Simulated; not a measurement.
# CH₇AlSn: one molecule under many settings

How do the results and run time of CH₇AlSn respond when the settings are drawn wide?

Program: an electronic-structure code, Gaussian basis. Level of theory: the settings change from run to run. These are calculated values, not measurements.

## Step 1: The molecule

An earlier PBE0-D4 in a triple-zeta def2 set relaxation fixed the geometry. Sn takes a core potential in def2 sets; no spin-orbit term is included.

10 atoms, charge 0, spin multiplicity 1.

Atoms are counted from 1 here; the program's logs count them from 0.

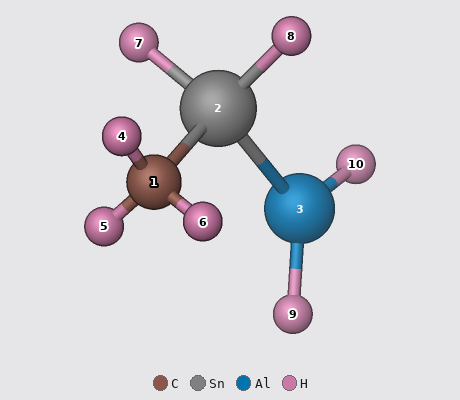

The structure; carbon brown, tin grey, aluminium blue, hydrogen pink; atoms are numbered from 1 in the order of the file.

## Step 2: PBEsol/ANO-RCC-VTZP

This run has D3(BJ) with three-body dispersion.

in.yaml reads:

```yaml
crystal:
  periodic: [false, false, false]
  atoms:
    - {symbol: C, position_ang: [-1.549969, 0.673395, -0.643768]}
    - {symbol: Sn, position_ang: [0.346905, -0.341352, -0.689297]}
    - {symbol: Al, position_ang: [1.590533, -0.458451, 1.660938]}
    - {symbol: H, position_ang: [-1.995775, 0.664391, -1.638376]}
    - {symbol: H, position_ang: [-2.223433, 0.174562, 0.053222]}
    - {symbol: H, position_ang: [-1.413406, 1.706504, -0.324098]}
    - {symbol: H, position_ang: [0.066210, -1.920517, -1.306862]}
    - {symbol: H, position_ang: [1.320615, 0.442907, -1.867834]}
    - {symbol: H, position_ang: [0.894632, 0.092351, 2.981048]}
    - {symbol: H, position_ang: [3.046689, -1.085089, 1.777926]}
basis:
  gaussian: {orbitals: ANO-RCC-VTZP}
hamiltonian: {xc: {name: PBEsol}, dispersion: d3bjatm}
output: {forces: true}
```

On the command line:

```console
$ dft run in.yaml --threads 2 --pin off --events-out ev --progress --plain --max-ram 4352MiB
```

The log of the run, shortened:

```text
Functional definition: PBEsol
  name "PBEsol"
  cite "Perdew et al., Phys. Rev. Lett. 100, 136406 (2008) doi:10.1103/PhysRevLett.100.136406"
  cite "Perdew, Burke & Ernzerhof, Phys. Rev. Lett. 77, 3865 (1996) doi:10.1103/PhysRevLett.77.3865"
  parent pbesol
[...]
1633 factors; their error is unknown
[...]
mean field -175718.34171019 eV, -6457.5299516796 hartree, gradient 4.9e-5 eV, S^2 0.000000; 0 other end points of the search recorded, 0 dependent functions left out
[...]
reference -175718.34179294 eV, -6457.5299547206 hartree; 38, 38 occupied and 192, 192 virtual orbitals, 1633 factors
Total energy: -175718.42511850 eV, -6457.5330168784 hartree
Relativity: scalar
Atom 0 at    -1.549969     0.673395    -0.643768 Å, force     0.170864    -0.094169    -0.007986 eV/Å
Atom 1 at     0.346905    -0.341352    -0.689297 Å, force     0.019441     0.032404     0.172217 eV/Å
Atom 2 at     1.590533    -0.458451     1.660938 Å, force    -0.098151     0.008606    -0.184943 eV/Å
Atom 3 at    -1.995775     0.664391    -1.638376 Å, force    -0.100420    -0.012871    -0.268652 eV/Å
Atom 4 at    -2.223433     0.174562     0.053222 Å, force    -0.155285    -0.143641     0.183565 eV/Å
Atom 5 at    -1.413406     1.706504    -0.324098 Å, force     0.058831     0.261248     0.084153 eV/Å
Atom 6 at     0.066210    -1.920517    -1.306862 Å, force    -0.014876    -0.080422    -0.040698 eV/Å
Atom 7 at     1.320615     0.442907    -1.867834 Å, force     0.047467     0.036719    -0.069213 eV/Å
Atom 8 at     0.894632     0.092351     2.981048 Å, force    -0.064303     0.051242     0.121432 eV/Å
Atom 9 at     3.046689    -1.085089     1.777926 Å, force     0.136433    -0.059116     0.010125 eV/Å
Dipole moment:    -0.101538     0.073225     0.077209 e Å
```

It took 12 s on 2 threads of Arm Neoverse V1, shared host; peak memory 0.47 GiB.

Largest force 0.287 eV/Å, dipole 0.71 D.

## Step 3: PBE/def2-mTZVPP

This run has coordinates scaled by 1.05, finite nuclei, relativity set to none.

in.yaml reads:

```yaml
crystal:
  periodic: [false, false, false]
  atoms:
    - {symbol: C, position_ang: [-1.627468, 0.707064, -0.675956]}
    - {symbol: Sn, position_ang: [0.364250, -0.358420, -0.723762]}
    - {symbol: Al, position_ang: [1.670060, -0.481373, 1.743985]}
    - {symbol: H, position_ang: [-2.095564, 0.697610, -1.720295]}
    - {symbol: H, position_ang: [-2.334605, 0.183291, 0.055883]}
    - {symbol: H, position_ang: [-1.484077, 1.791829, -0.340303]}
    - {symbol: H, position_ang: [0.069520, -2.016543, -1.372205]}
    - {symbol: H, position_ang: [1.386646, 0.465053, -1.961226]}
    - {symbol: H, position_ang: [0.939364, 0.096969, 3.130100]}
    - {symbol: H, position_ang: [3.199023, -1.139344, 1.866822]}
basis:
  gaussian: {orbitals: def2-mTZVPP, nuclear_model: gaussian}
hamiltonian: {xc: {name: PBE}, pseudopotentials: {relativity: none}}
```

The command is unchanged.

The log of the run:

```text
Functional definition: PBE
  name "PBE"
  cite "Perdew, Burke & Ernzerhof, Phys. Rev. Lett. 77, 3865 (1996) doi:10.1103/PhysRevLett.77.3865"
  parent pbe
  parameter kappa = 0.804
  parameter beta = 0.06672455060314922
  exchange = pbe_x(kappa = kappa, mu = beta*pi^2/3)
  correlation = pbe_c(beta = beta)
1198 factors; their error is unknown
mean field evaluation 1: about -13564.8617 eV, gradient 5.8e1 eV
mean field evaluation 2: about -13541.9128 eV, gradient 9.0e1 eV
mean field evaluation 4: about -13572.9507 eV, gradient 6.4e0 eV
mean field evaluation 8: about -13573.1013 eV, gradient 3.2e-1 eV
mean field evaluation 16: about -13573.0745 eV, gradient 2.6e-4 eV
mean field -13573.07451640 eV, -498.8012883174 hartree, gradient 2.9e-5 eV, S^2 0.000000; 0 other end points of the search recorded, 0 dependent functions left out
reference -13573.07458058 eV, -498.8012906760 hartree; 24, 24 occupied and 88, 88 virtual orbitals, 1198 factors
Total energy: -13573.07458058 eV, -498.8012906760 hartree
```

Run time: 1.5 s. Hardware: 2 threads of Arm Neoverse V1, shared host.

## Step 4: B97/def2-mTZVPP

This run has the search for lower states set to light.

in.yaml reads:

```yaml
crystal:
  periodic: [false, false, false]
  atoms:
    - {symbol: C, position_ang: [-1.549969, 0.673395, -0.643768]}
    - {symbol: Sn, position_ang: [0.346905, -0.341352, -0.689297]}
    - {symbol: Al, position_ang: [1.590533, -0.458451, 1.660938]}
    - {symbol: H, position_ang: [-1.995775, 0.664391, -1.638376]}
    - {symbol: H, position_ang: [-2.223433, 0.174562, 0.053222]}
    - {symbol: H, position_ang: [-1.413406, 1.706504, -0.324098]}
    - {symbol: H, position_ang: [0.066210, -1.920517, -1.306862]}
    - {symbol: H, position_ang: [1.320615, 0.442907, -1.867834]}
    - {symbol: H, position_ang: [0.894632, 0.092351, 2.981048]}
    - {symbol: H, position_ang: [3.046689, -1.085089, 1.777926]}
basis:
  gaussian: {orbitals: def2-mTZVPP}
hamiltonian: {xc: {name: B97}}
scf: {lower_state_search: light}
output: {forces: true}
```

Launched as before.

The log of the run, shortened:

```text
Functional definition: B97
  name "B97"
  cite "Becke, J. Chem. Phys. 107, 8554 (1997) doi:10.1063/1.475007"
[...]
      + integral(e_c_pw_opposite_spin*poly(b97_u_opposite, cos0, cos1, cos2))
1140 factors; integrals over basis functions are off by at most 1.4e-3 eV
[...]
mean field -13578.68472679 eV, -499.0074597464 hartree, gradient 2.0e-5 eV, S^2 0.000000; 0 other end points of the search recorded, 0 dependent functions left out
[...]
reference -13578.68476700 eV, -499.0074612243 hartree; 24, 24 occupied and 88, 88 virtual orbitals, 1140 factors
Total energy: -13578.68476700 eV, -499.0074612243 hartree
Atom 0 at    -1.549969     0.673395    -0.643768 Å, force    -0.167797     0.088944     0.004795 eV/Å
Atom 1 at     0.346905    -0.341352    -0.689297 Å, force     0.218298    -0.119148    -0.023564 eV/Å
Atom 2 at     1.590533    -0.458451     1.660938 Å, force     0.058934    -0.009075     0.100348 eV/Å
Atom 3 at    -1.995775     0.664391    -1.638376 Å, force    -0.062965     0.016821    -0.067716 eV/Å
Atom 4 at    -2.223433     0.174562     0.053222 Å, force    -0.073278    -0.012015     0.043001 eV/Å
Atom 5 at    -1.413406     1.706504    -0.324098 Å, force    -0.025071     0.080573     0.020727 eV/Å
Atom 6 at     0.066210    -1.920517    -1.306862 Å, force    -0.005148    -0.071867    -0.035367 eV/Å
Atom 7 at     1.320615     0.442907    -1.867834 Å, force     0.046562     0.027041    -0.059216 eV/Å
Atom 8 at     0.894632     0.092351     2.981048 Å, force     0.010793    -0.003355     0.005247 eV/Å
Atom 9 at     3.046689    -1.085089     1.777926 Å, force    -0.000329     0.002081     0.011744 eV/Å
Dipole moment:    -0.072235     0.065447     0.109690 e Å
```

Wall time 6 s (2 threads of Arm Neoverse V1, shared host); peak memory 0.27 GiB.

Largest force 0.250 eV/Å, dipole 0.70 D.

## Step 5: PBE/def2-SVPD

Changes to in.yaml since step 4:

```diff
@@ -14,5 +14,3 @@
 basis:
-  gaussian: {orbitals: def2-mTZVPP}
-hamiltonian: {xc: {name: B97}}
-scf: {lower_state_search: light}
-output: {forces: true}
+  gaussian: {orbitals: def2-SVPD}
+hamiltonian: {xc: {name: PBE}}
```

Same command.

The log of the run:

```text
Functional definition: PBE
  name "PBE"
  cite "Perdew, Burke & Ernzerhof, Phys. Rev. Lett. 77, 3865 (1996) doi:10.1103/PhysRevLett.77.3865"
  parent pbe
  parameter kappa = 0.804
  parameter beta = 0.06672455060314922
  exchange = pbe_x(kappa = kappa, mu = beta*pi^2/3)
  correlation = pbe_c(beta = beta)
1199 factors; their error is unknown
mean field evaluation 1: about -13561.4861 eV, gradient 5.6e1 eV
mean field evaluation 2: about -13544.4415 eV, gradient 8.5e1 eV
mean field evaluation 4: about -13569.8748 eV, gradient 4.2e0 eV
mean field evaluation 8: about -13569.9510 eV, gradient 5.5e-2 eV
mean field evaluation 16: about -13569.9038 eV, gradient 3.0e-5 eV
mean field -13569.90382906 eV, -498.6847677068 hartree, gradient 3.0e-5 eV, S^2 0.000000; 0 other end points of the search recorded, 0 dependent functions left out
reference -13569.90389207 eV, -498.6847700223 hartree; 24, 24 occupied and 108, 108 virtual orbitals, 1199 factors
Total energy: -13569.90389207 eV, -498.6847700223 hartree
```

Wall time 2 s (2 threads of Arm Neoverse V1, shared host).

## Step 6: SPW92/def2-TZVP

This run has high accuracy.

Changes to in.yaml since step 5:

```diff
@@ -14,3 +14,4 @@
 basis:
-  gaussian: {orbitals: def2-SVPD}
-hamiltonian: {xc: {name: PBE}}
+  gaussian: {orbitals: def2-TZVP}
+hamiltonian: {xc: {name: SPW92}}
+accuracy: high
```

The command is unchanged.

The log of the run:

```text
Functional definition: SPW92
  name "SPW92"
  cite "Dirac, Proc. Camb. Phil. Soc. 26, 376 (1930) doi:10.1017/S0305004100016108"
  cite "Slater, Phys. Rev. 81, 385 (1951) doi:10.1103/PhysRev.81.385"
  cite "Perdew & Wang, Phys. Rev. B 45, 13244 (1992) doi:10.1103/PhysRevB.45.13244"
  exchange = slater_x
  correlation = pw_c
3116 factors; integrals over basis functions are off by at most 5.8e-9 eV
mean field evaluation 1: about -13518.4776 eV, gradient 6.9e1 eV
mean field evaluation 2: about -13473.8772 eV, gradient 1.2e2 eV
mean field evaluation 4: about -13529.5334 eV, gradient 1.1e1 eV
mean field evaluation 8: about -13529.7602 eV, gradient 8.8e-1 eV
mean field evaluation 16: about -13529.7618 eV, gradient 1.8e-4 eV
mean field -13529.76181352 eV, -497.2095758451 hartree, gradient 6.0e-8 eV, S^2 0.000000; 0 other end points of the search recorded, 0 dependent functions left out
reference -13529.76181850 eV, -497.2095760278 hartree; 24, 24 occupied and 136, 136 virtual orbitals, 3116 factors
Total energy: -13529.76181850 eV, -497.2095760278 hartree
```

It took 7.5 s on 2 threads of Arm Neoverse V1, shared host; peak memory 0.61 GiB.

[end of part 1 of 2]
